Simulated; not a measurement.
# Dopants and impurities in SrO

Foreign atoms in SrO (Fm3̄m): C on an O site (C_O); N on an O site (N_O); Br on an O site (Br_O); P on an O site (P_O); Sb on an O site (Sb_O); Te on an O site (Te_O). All were run with r²SCAN. Each line is the lowest formation energy of one defect, its slope the charge, its dots the transition levels. Chemical potentials are those of the pure elements.

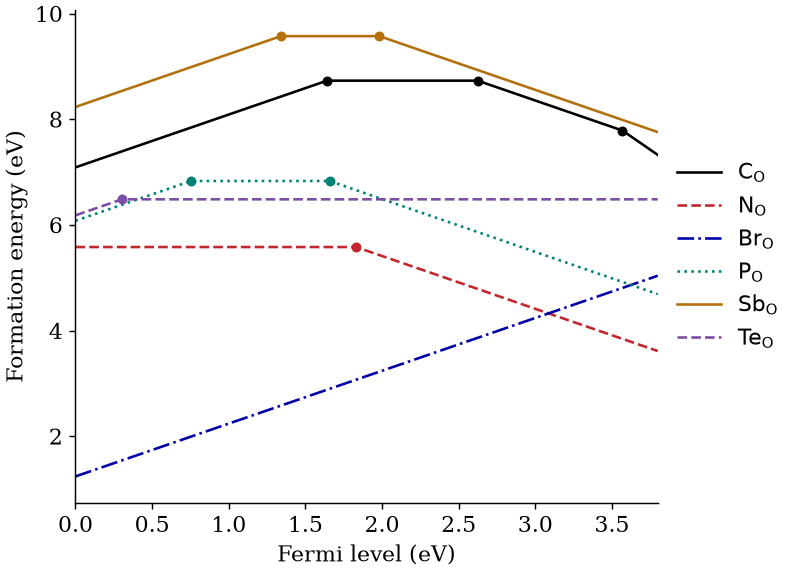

Br_O is a donor for every position of the Fermi level in the gap. N_O is an acceptor with its level in the gap, 1.83 eV above the valence edge. Te_O is a donor with its level in the gap, 3.50 eV below the conduction edge. C_O, P_O and Sb_O can act either way, depending on the Fermi level.

| defect | charge states | transition levels above the valence edge (eV) |
| --- | --- | --- |
| C_O | +1 to −2 | +1/0 at 1.64, 0/−1 at 2.62 and −1/−2 at 3.57 |
| N_O | 0 to −1 | 0/−1 at 1.83 |
| Br_O | +1 to 0 | none, +1 throughout |
| P_O | +1 to −1 | +1/0 at 0.75 and 0/−1 at 1.66 |
| Sb_O | +1 to −1 | +1/0 at 1.34 and 0/−1 at 1.98 |
| Te_O | +1 to 0 | +1/0 at 0.30 |

Charged states carry finite-size corrections of up to 0.49 eV. The gap is 3.80 eV in r²SCAN, as a rule still less than the measured one. Compounds of the foreign elements can set lower chemical potentials, which raises each defect's energy by an amount of its own and leaves its levels alone; so compare slopes and levels rather than heights.

Unless a measurement is named, the values are calculated.

Wall times in the study that this comes from, which may hold more runs than are used here, on shared hosts:

| run | level | formula | atoms | charge | k-mesh | cutoff | hardware | runs | wall time |
| --- | --- | --- | --- | --- | --- | --- | --- | --- | --- |
| relaxation of atoms | r2SCAN | Sr27CO26 | 54 | -2 to 0 | 1×1×1 | 500 eV | 4 threads of Intel Xeon Platinum 8223CL at 3.00GHz (Skylake/Cascade Lake) | 2 | 96 s to 2.4 min each |
| relaxation of atoms | r2SCAN, spin-polarised | Sr27CO26 | 54 | -1 to +1 | 1×1×1 | 500 eV | 4 threads of Intel Xeon Platinum 8223CL at 3.00GHz (Skylake/Cascade Lake) | 4 | 2.6 to 6.6 min each |
| SCF | r2SCAN | SrO | 54 | 0 | 1×1×1 to 2×2×2 | 500 eV | 4 threads of Intel Xeon Platinum 8223CL at 3.00GHz (Skylake/Cascade Lake) | 2 | 14 to 23 s each |
| SCF and bands | r2SCAN | SrO | 2 | 0 | 9×9×9 | 500 eV | 4 threads of Intel Xeon Platinum 8223CL at 3.00GHz (Skylake/Cascade Lake) | 2 | 1.4 s each |
| SCF, from a saved state | r2SCAN | Sr27CO26 | 54 | -2 to 0 | 2×2×2 | 500 eV | 4 threads of Intel Xeon Platinum 8223CL at 3.00GHz (Skylake/Cascade Lake) | 6 | 78 s to 2 min each |
| SCF and fields at the nuclei, from a saved state | r2SCAN, spin-polarised | Sr27CO26 | 54 | -1 to +1 | 2×2×2 | 500 eV | 4 threads of Intel Xeon Platinum 8223CL at 3.00GHz (Skylake/Cascade Lake) | 4 | 2.9 to 5.4 min each |
| place-levels (post-processing) | r2SCAN | Sr27CO26 | 54 | 0 | – | – | 4 threads of Intel Xeon Platinum 8223CL at 3.00GHz (Skylake/Cascade Lake) | 1 | 0.88 s |
| relaxation of atoms | r2SCAN | Sr27NO26 | 54 | -1 | 1×1×1 | 500 eV | 4 threads of Intel Xeon Platinum 8259CL at 2.50GHz (Skylake/Cascade Lake) | 1 | 91 s |
| relaxation of atoms | r2SCAN, spin-polarised | Sr27NO26 | 54 | 0 | 1×1×1 | 500 eV | 4 threads of Intel Xeon Platinum 8259CL at 2.50GHz (Skylake/Cascade Lake) | 1 | 8.4 min |
| SCF | r2SCAN | SrO | various | 0 | 1×1×1 to 2×2×2 | 500 eV | 4 threads of Intel Xeon Platinum 8259CL at 2.50GHz (Skylake/Cascade Lake) | 2 | 15 to 29 s each |
| SCF and bands | r2SCAN | SrO | 2 | 0 | 9×9×9 | 500 eV | 4 threads of Intel Xeon Platinum 8259CL at 2.50GHz (Skylake/Cascade Lake) | 2 | 1.4 to 1.6 s each |
| SCF, from a saved state | r2SCAN | Sr27NO26 | 54 | -1 | 2×2×2 | 500 eV | 4 threads of Intel Xeon Platinum 8259CL at 2.50GHz (Skylake/Cascade Lake) | 1 | 91 s |
| SCF, from a saved state | r2SCAN, spin-polarised | Sr27NO26 | 54 | 0 | 2×2×2 | 500 eV | 4 threads of Intel Xeon Platinum 8259CL at 2.50GHz (Skylake/Cascade Lake) | 1 | 13 min |
| SCF and fields at the nuclei, from a saved state | r2SCAN, spin-polarised | Sr27NO26 | 54 | 0 | 2×2×2 | 500 eV | 4 threads of Intel Xeon Platinum 8259CL at 2.50GHz (Skylake/Cascade Lake) | 1 | 4.9 min |
| place-levels (post-processing) | r2SCAN | Sr27NO26 | 54 | 0 | – | – | 4 threads of Intel Xeon Platinum 8259CL at 2.50GHz (Skylake/Cascade Lake) | 1 | 0.36 s |
| relaxation of atoms | r2SCAN | Sr27BrO26; Sr27SbO26 | 54 | -1 to +1 | 1×1×1 | 500 eV | 4 threads of Arm Neoverse V2 | 4 | 99 s to 2.9 min each |
| relaxation of atoms | r2SCAN, spin-polarised | Sr27BrO26; Sr27SbO26 | 54 | -1 to +1 | 1×1×1 | 500 eV | 4 threads of Arm Neoverse V2 | 4 | 4.6 to 13 min each |
| SCF | r2SCAN | SrO | various | 0 | 1×1×1 to 2×2×2 | 500 eV | 4 threads of Arm Neoverse V2 | 4 | 17 to 31 s each |
| SCF and bands | r2SCAN | SrO | 2 | 0 | 9×9×9 | 500 eV | 4 threads of Arm Neoverse V2 | 4 | 1.3 to 1.4 s each |
| SCF, from a saved state | r2SCAN | Sr27BrO26; Sr27SbO26 | 54 | -1 to +1 | 2×2×2 | 500 eV | 4 threads of Arm Neoverse V2 | 4 | 81 s to 2.4 min each |
| SCF, from a saved state | r2SCAN, spin-polarised | Sr27BrO26; Sr27SbO26 | 54 | 0 | 2×2×2 | 500 eV | 4 threads of Arm Neoverse V2 | 6 | 4.3 to 12 min each |
| SCF and fields at the nuclei, from a saved state | r2SCAN, spin-polarised | Sr27BrO26; Sr27SbO26 | 54 | -1 to +1 | 2×2×2 | 500 eV | 4 threads of Arm Neoverse V2 | 4 | 4.7 to 8.3 min each |
| place-levels (post-processing) | r2SCAN | Sr27BrO26; Sr27SbO26 | 54 | 0 | – | – | 4 threads of Arm Neoverse V2 | 2 | 0.44 to 0.48 s each |
| relaxation of atoms | r2SCAN | Sr27PO26 | 54 | -1 to +1 | 1×1×1 | 500 eV | 4 threads of Intel Xeon Platinum 8175M at 2.50GHz (Skylake/Cascade Lake) | 2 | 2.5 to 3.6 min each |
| relaxation of atoms | r2SCAN, spin-polarised | Sr27PO26 | 54 | 0 to +1 | 1×1×1 | 500 eV | 4 threads of Intel Xeon Platinum 8175M at 2.50GHz (Skylake/Cascade Lake) | 2 | 9.6 to 15 min each |
| SCF | r2SCAN | SrO | various | 0 | 1×1×1 to 2×2×2 | 500 eV | 4 threads of Intel Xeon Platinum 8175M at 2.50GHz (Skylake/Cascade Lake) | 2 | 24 to 37 s each |
| SCF and bands | r2SCAN | SrO | 2 | 0 | 9×9×9 | 500 eV | 4 threads of Intel Xeon Platinum 8175M at 2.50GHz (Skylake/Cascade Lake) | 2 | 1.8 to 2.1 s each |
| SCF, from a saved state | r2SCAN | Sr27PO26 | 54 | -1 to +1 | 2×2×2 | 500 eV | 4 threads of Intel Xeon Platinum 8175M at 2.50GHz (Skylake/Cascade Lake) | 2 | 2.4 to 2.9 min each |
| SCF, from a saved state | r2SCAN, spin-polarised | Sr27PO26 | 54 | 0 | 2×2×2 | 500 eV | 4 threads of Intel Xeon Platinum 8175M at 2.50GHz (Skylake/Cascade Lake) | 3 | 8.4 to 75 min each |
| SCF and fields at the nuclei, from a saved state | r2SCAN, spin-polarised | Sr27PO26 | 54 | 0 to +1 | 2×2×2 | 500 eV | 4 threads of Intel Xeon Platinum 8175M at 2.50GHz (Skylake/Cascade Lake) | 2 | 7.5 to 7.7 min each |
| place-levels (post-processing) | r2SCAN | Sr27PO26 | 54 | 0 | – | – | 4 threads of Intel Xeon Platinum 8175M at 2.50GHz (Skylake/Cascade Lake) | 1 | 0.82 s |
| relaxation of atoms | r2SCAN, spin-polarised | Sr27TeO26 | 54 | -1 to +1 | 1×1×1 | 500 eV | 4 threads of Arm Neoverse V1 | 2 | 5.7 to 9.3 min each |
| relaxation of atoms | r2SCAN | Sr27TeO26 | 54 | 0 | 1×1×1 | 500 eV | 4 threads of Arm Neoverse V1 | 1 | 2.1 min |
| SCF | r2SCAN | SrO | various | 0 | 1×1×1 to 2×2×2 | 500 eV | 4 threads of Arm Neoverse V1 | 2 | 20 to 36 s each |
| SCF and bands | r2SCAN | SrO | 2 | 0 | 9×9×9 | 500 eV | 4 threads of Arm Neoverse V1 | 2 | 1.5 s each |
| SCF and fields at the nuclei, from a saved state | r2SCAN, spin-polarised | Sr27TeO26 | 54 | -1 to +1 | 2×2×2 | 500 eV | 4 threads of Arm Neoverse V1 | 2 | 6.5 to 8 min each |
| SCF, from a saved state | r2SCAN | Sr27TeO26 | 54 | 0 | 2×2×2 | 500 eV | 4 threads of Arm Neoverse V1 | 3 | 2.2 to 2.4 min each |
| place-levels (post-processing) | r2SCAN | Sr27TeO26 | 54 | 0 | – | – | 4 threads of Arm Neoverse V1 | 1 | 0.42 s |

Each time is that of one step. Some steps read the files of earlier runs, which need not all be listed here.
